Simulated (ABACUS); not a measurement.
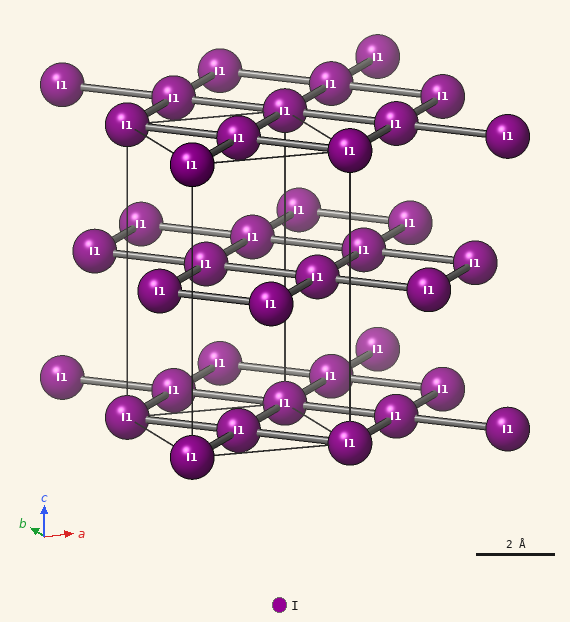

Fig. 1: The input geometry (ball-and-stick view of the cell 4 times as large as that of the calculation, set on its symmetry axes, repeated 2 × 2 × 1, seen slightly off an axis; atoms are numbered from 1 in the order of the input).

**Band-structure run, with input and output: I**

System: I (1 atom in the cell).
Method: Kohn-Sham DFT of a periodic cell, PBEsol, PseudoDojo NC SR 0.5 PBE standard, no spin polarisation (ABACUS 3.10.1).

The structure derives from a Materials Project entry. It belongs to a series of runs on one base structure; here: bands on the converged density.

The input
```
INPUT_PARAMETERS
suffix              I
calculation         nscf
basis_type          lcao
pseudo_dir          ./
orbital_dir         ./
symmetry            -1
dft_functional      pbesol
ecutwfc             100.0
pseudo_rcut         10
nspin               1
nbands              13
ks_solver           scalapack_gvx
smearing_method     fd
smearing_sigma      0.00367493
scf_thr             1e-07
scf_nmax            100
mixing_type         broyden
mixing_beta         0.7
init_chg            file
out_band            1
```

File STRU
```
ATOMIC_SPECIES
I 126.9045 I.upf

NUMERICAL_ORBITAL
I_confined-atom_8au_2s2p1d.orb

LATTICE_CONSTANT
1.8897261246

LATTICE_VECTORS
0.0000000000 2.3656004428 3.9098401324
2.1922454667 0.0000000000 3.9098401324
2.1922454667 2.3656004428 0.0000000000

ATOMIC_POSITIONS
Direct

I
0.0
1
0.0000000000 0.0000000000 0.0000000000 1 1 1
```

File KPT
```
K_POINTS
18
Line
0.00000000 0.00000000 0.00000000 10 // G
0.50000000 0.00000000 0.50000000 10 // Y
0.50000000 0.11389424 0.61389424 10 // C
0.05041614 0.50000000 0.55041614 10 // D
0.00000000 0.50000000 0.50000000 10 // X
0.00000000 0.00000000 0.00000000 10 // G
0.50000000 0.50000000 0.00000000 10 // Z
0.94958386 0.50000000 0.44958386 10 // D1
0.86227752 0.36227752 0.50000000 10 // H
0.50000000 0.11389424 0.61389424 1 // C
0.50000000 0.88610576 0.38610576 10 // C1
0.50000000 0.50000000 0.00000000 1 // Z
0.00000000 0.50000000 0.50000000 10 // X
0.13772248 0.63772248 0.50000000 1 // H1
0.86227752 0.36227752 0.50000000 10 // H
0.50000000 0.00000000 0.50000000 1 // Y
0.50000000 0.50000000 0.50000000 10 // L
0.00000000 0.00000000 0.00000000 1 // G
```

Run on 4 threads of Intel Xeon (Sapphire Rapids), 16 GiB of memory available, shared host.

Command:
```bash
OMP_NUM_THREADS=1 mpirun -np 4 abacus > log
```

Log
```
ABACUS v3.10.1

               Atomic-orbital Based Ab-initio Computation at UStc

 ------------------------------------------------------------------------------------

 READING GENERAL INFORMATION
                           global_out_dir = OUT.I/
                           global_in_card = INPUT
                               pseudo_dir = ./
                              orbital_dir = ./
                                    DSIZE = 4
                                    GSIZE = 1

 READING UNITCELL INFORMATION
                                    ntype = 1
                  lattice constant (Bohr) = 1.88973
              lattice constant (Angstrom) = 1

 READING ATOM TYPE 1
                               atom label = I
                      L=0, number of zeta = 2
                      L=1, number of zeta = 2
                      L=2, number of zeta = 1
             number of atom for this type = 1

                        TOTAL ATOM NUMBER = 1
DIRECT COORDINATES
    atom                   x                   y                   z     mag                  vx                  vy                  vz
taud_I1            0.0000000000        0.0000000000        0.0000000000  0.0000        0.0000000000        0.0000000000        0.0000000000

                          Volume (Bohr^3) = 273.663
                             Volume (A^3) = 40.5526

 Lattice vectors: (Cartesian coordinate: in unit of a_0)
                   +0             +2.3656            +3.90984
             +2.19225                  +0            +3.90984
             +2.19225             +2.3656                  +0
 Reciprocal vectors: (Cartesian coordinate: in unit of 2 pi/a_0)
            -0.228077           +0.211363           +0.127882
            +0.228077           -0.211363           +0.127882
            +0.228077           +0.211363           -0.127882
 The esolver type has been set to : ksdft_lcao

                PAO radial cut off (Bohr) = 10

 Read in pseudopotential file is I.upf
                     pseudopotential type = NC
          exchange-correlation functional = PBE
                 nonlocal core correction = 1
                        valence electrons = 7
                                     lmax = 3
                           number of zeta = 2
                     number of projectors = 8
                           L of projector = 0
                           L of projector = 0
                           L of projector = 1
                           L of projector = 1
                           L of projector = 2
                           L of projector = 2
                           L of projector = 3
                           L of projector = 3
 XC functional updated to : pbesol
          exchange-correlation functional = PBESOL
     initial pseudo atomic orbital number = 4

 SETUP THE ELECTRONS NUMBER
             electron number of element I = 7
       total electron number of element I = 7
            AUTOSET number of electrons:  = 7
                           occupied bands = 4
                                   NLOCAL = 13
                                   NBANDS = 13
                                   NBANDS = 13
                                   NLOCAL = 13

 SETUP THE PLANE WAVE BASIS
 energy cutoff for charge/potential (unit:Ry) = 400
            fft grid for charge/potential = [ 60, 54, 40 ]
                        fft grid division = [ 5, 3, 5 ]
        big fft grid for charge/potential = [ 12, 18, 8 ]
                                     nbxx = 432
                                     nrxx = 32400

 SETUP PLANE WAVES FOR CHARGE/POTENTIAL
                    number of plane waves = 36933
                         number of sticks = 1551

 PARALLEL PW FOR CHARGE/POTENTIAL
     PROC   COLUMNS(POT)             PW
        1            387           9233
        2            388           9234
        3            388           9233
        4            388           9233
 --------------- sum -------------------
        4           1551          36933
                            number of |g| = 4301
                                  max |g| = 36.1753
                                  min |g| = 0

----------- Double Check Mixing Parameters Begin ------------
mixing_type: broyden
mixing_beta: 0.7
mixing_gg0: 1
mixing_gg0_min: 0.1
mixing_ndim: 8
----------- Double Check Mixing Parameters End ------------

 SETUP K-POINTS
                                    nspin = 1
                                   nkstot = 135
K-POINTS DIRECT COORDINATES
 KPOINTS    DIRECT_X    DIRECT_Y    DIRECT_Z  WEIGHT
       1  0.00000000  0.00000000  0.00000000  1.0000
       2  0.05000000  0.00000000  0.05000000  1.0000
       3  0.10000000  0.00000000  0.10000000  1.0000
       4  0.15000000  0.00000000  0.15000000  1.0000
       5  0.20000000  0.00000000  0.20000000  1.0000
       6  0.25000000  0.00000000  0.25000000  1.0000
       7  0.30000000  0.00000000  0.30000000  1.0000
       8  0.35000000  0.00000000  0.35000000  1.0000
       9  0.40000000  0.00000000  0.40000000  1.0000
      10  0.45000000  0.00000000  0.45000000  1.0000
      11  0.50000000  0.00000000  0.50000000  1.0000
      12  0.50000000  0.01138942  0.51138942  1.0000
      13  0.50000000  0.02277885  0.52277885  1.0000
      14  0.50000000  0.03416827  0.53416827  1.0000
      15  0.50000000  0.04555770  0.54555770  1.0000
      16  0.50000000  0.05694712  0.55694712  1.0000
      17  0.50000000  0.06833654  0.56833654  1.0000
      18  0.50000000  0.07972597  0.57972597  1.0000
      19  0.50000000  0.09111539  0.59111539  1.0000
      20  0.50000000  0.10250482  0.60250482  1.0000
      21  0.50000000  0.11389424  0.61389424  1.0000
      22  0.45504161  0.15250482  0.60754643  1.0000
      23  0.41008323  0.19111539  0.60119862  1.0000
      24  0.36512484  0.22972597  0.59485081  1.0000
      25  0.32016646  0.26833654  0.58850300  1.0000
      26  0.27520807  0.30694712  0.58215519  1.0000
      27  0.23024968  0.34555770  0.57580738  1.0000
      28  0.18529130  0.38416827  0.56945957  1.0000
      29  0.14033291  0.42277885  0.56311176  1.0000
      30  0.09537453  0.46138942  0.55676395  1.0000
[... 105 further k points ...]

           k-point number in this process = 135
       minimum distributed K point number = 135

[... K-POINTS CARTESIAN COORDINATES: 135 rows ...]

[... K-POINTS DIRECT COORDINATES: 135 rows ...]

 SETUP PLANE WAVES FOR WAVE FUNCTIONS
     energy cutoff for wavefunc (unit:Ry) = 100
              fft grid for wave functions = [ 60, 54, 40 ]
                    number of plane waves = 5777
                         number of sticks = 451

 PARALLEL PW FOR WAVE FUNCTIONS
     PROC   COLUMNS(POT)             PW
        1            113           1445
        2            113           1445
        3            112           1443
        4            113           1444
 --------------- sum -------------------
        4            451           5777

 SET NONLOCAL PSEUDOPOTENTIAL PROJECTORS
 max number of nonlocal projetors among all species is 8

 -------------------------------------------
 NONSELF-CONSISTENT
 -------------------------------------------

 SETUP SEARCHING RADIUS FOR PROGRAM TO SEARCH ADJACENT ATOMS
                  longest orb rcut (Bohr) = 8
   longest nonlocal projector rcut (Bohr) = 2.3
                     search radius (Bohr) = 20.6
              searching radius is (Bohr)) = 20.6
         searching radius unit is (Bohr)) = 1.89
                         PeriodicBoundary = 1
                        Radius(unit:lat0) = 10.9
                                   glayer = [ 5, 5, 5 ]
                             glayer_minus = [ 4, 4, 4 ]

Find the coordinate range of the input atom(unit:lat0).
                                  min_tau = [ -17.5, -18.9, -31.3 ]
                                  max_tau = [ 17.5, 18.9, 31.3 ]
                                BoxNumber = [ 9, 9, 9 ]

 SETUP EXTENDED REAL SPACE GRID FOR GRID INTEGRATION
                          real space grid = [ 60, 54, 40 ]
                 big cell numbers in grid = [ 12, 18, 8 ]
             meshcell numbers in big cell = [ 5, 3, 5 ]
                        extended fft grid = [ 18, 26, 12 ]
                dimension of extened grid = [ 49, 71, 33 ]
                            UnitCellTotal = 125
              Atom number in sub-FFT-grid = 1
    Local orbitals number in sub-FFT-grid = 13
                                ParaV.nnr = 3675
                                 init_chg = file
 try to read charge from file
 Read in the charge density: OUT.I//I-CHARGE-DENSITY.restart

 LCAO ALGORITHM --------------- ION=   1  ELEC=   1--------------------------------
[... levels at 135 k points of this process ...]

 Density error is 0.00000000000
----------------------------------------------------------
     Energy           Rydberg                 eV
----------------------------------------------------------
 E_KohnSham     -25.8063734485       -351.1137236155
 E_KS(sigma->0) -25.8060274706       -351.1090163447
 E_Harris       -25.8063734485       -351.1137236155
 E_band         -0.7688908611        -10.4612968510
 E_one_elec     0.9048485153         12.3110956355
 E_Hartree      2.3118620472         31.4544968323
 E_xc           -7.8193291846        -106.3874314489
 E_Ewald        -21.2030628706       -288.4824700928
 E_entropy(-TS) -0.0006919558        -0.0094145416
 E_descf        0.0000000000         0.0000000000
 E_exx          0.0000000000         0.0000000000
 E_Fermi        0.2570712489         3.4976337773
----------------------------------------------------------

 charge density convergence is achieved
 final etot is -351.11372362 eV
 EFERMI = 3.4976337773 eV

 STATE ENERGY(eV) AND OCCUPATIONS    NSPIN == 1
 1/135 kpoint (Cartesian) = 0.0000 0.0000 0.0000 (1154 pws)
       1       -10.0040      0.0148148
       2        2.06267      0.0148148
       3        4.68801    6.78033e-13
       4        4.97698    2.09536e-15
       5        8.89174    2.07994e-49
       6        11.3187    1.73017e-70
       7        12.4374    3.31579e-80
       8        16.9454        0.00000
       9        17.5129        0.00000
      10        21.0906        0.00000
      11        22.3462        0.00000
      12        32.7093        0.00000
      13        41.6278        0.00000

 2/135 kpoint (Cartesian) = 0.0000 0.021136 0.0000 (1153 pws)
       1       -9.95524      0.0148148
       2        2.09802      0.0148148
       3        4.46793    5.53127e-11
       4        4.74188    2.30826e-13
       5        8.97920    3.61743e-50
       6        11.6759    1.36387e-73
       7        12.7300    9.54376e-83
       8        16.7015        0.00000
       9        17.1861        0.00000
      10        21.4257        0.00000
      11        21.6854        0.00000
      12        35.3754        0.00000
      13        40.9619        0.00000

 3/135 kpoint (Cartesian) = 0.0000 0.042273 0.0000 (1147 pws)
       1       -9.80992      0.0148148
       2        2.20123      0.0148148
       3        3.91985    3.18607e-06
       4        4.14799    3.32466e-08
       5        9.22965    2.41560e-52
       6        12.6363    6.21023e-82
       7        13.5281        0.00000
       8        16.0424        0.00000
       9        16.5413        0.00000
      10        19.6507        0.00000
      11        23.0811        0.00000
      12        39.3702        0.00000
      13        40.1275        0.00000

 4/135 kpoint (Cartesian) = 0.0000 0.063409 0.0000 (1144 pws)
       1       -9.57226      0.0148148
       2        2.36360      0.0148148
       3        3.23466      0.0147382
       4        3.38406      0.0134294
       5        9.61012    1.19768e-55
       6        14.0109        0.00000
       7        14.5767        0.00000
       8        15.1391        0.00000
       9        15.8792        0.00000
      10        17.7777        0.00000
      11        24.7364        0.00000
      12        37.5623        0.00000
      13        44.0644        0.00000

 5/135 kpoint (Cartesian) = 0.0000 0.084545 0.0000 (1142 pws)
       1       -9.25117      0.0148148
       2        2.54099      0.0148148
       3        2.57044      0.0148148
       4        2.57698      0.0148148
       5        10.0752    1.09381e-59
       6        14.1709        0.00000
       7        14.7551        0.00000
       8        15.2567        0.00000
       9        15.6732        0.00000
      10        17.0804        0.00000
      11        25.9885        0.00000
      12        35.9478        0.00000
      13        46.1175        0.00000

 6/135 kpoint (Cartesian) = 0.0000 0.10568 0.0000 (1144 pws)
       1       -8.86138      0.0148148
       2        1.79322      0.0148148
       3        1.90659      0.0148148
       4        2.80167      0.0148148
       5        10.4904    2.70587e-63
       6        13.2670    2.06386e-87
       7        13.5059        0.00000
       8        14.6732        0.00000
       9        17.5538        0.00000
      10        18.2646        0.00000
      11        26.0158        0.00000
      12        34.6085        0.00000
      13        45.4660        0.00000

[... levels at 129 further k points ...]

 --------------------------------------------
 !FINAL_ETOT_IS -351.1137236154785 eV
 --------------------------------------------

 Output bands in file: OUT.I/BANDS_1.dat
```

Summary

```csv
quantity,value
outcome,converged
space group (tolerance 0.01 Å),Fmmm (69)
electrons treated,7
Fermi energy of the self-consistent step,3.840 eV
wall time,0.75 s (CPU time 2.4 s)
peak memory,0.36 GiB
```

Remarks

Points of doubt noted for this run: home made orbitals. The cell holds an odd number of electrons but the run has no spin polarisation, so it comes out as a metal.
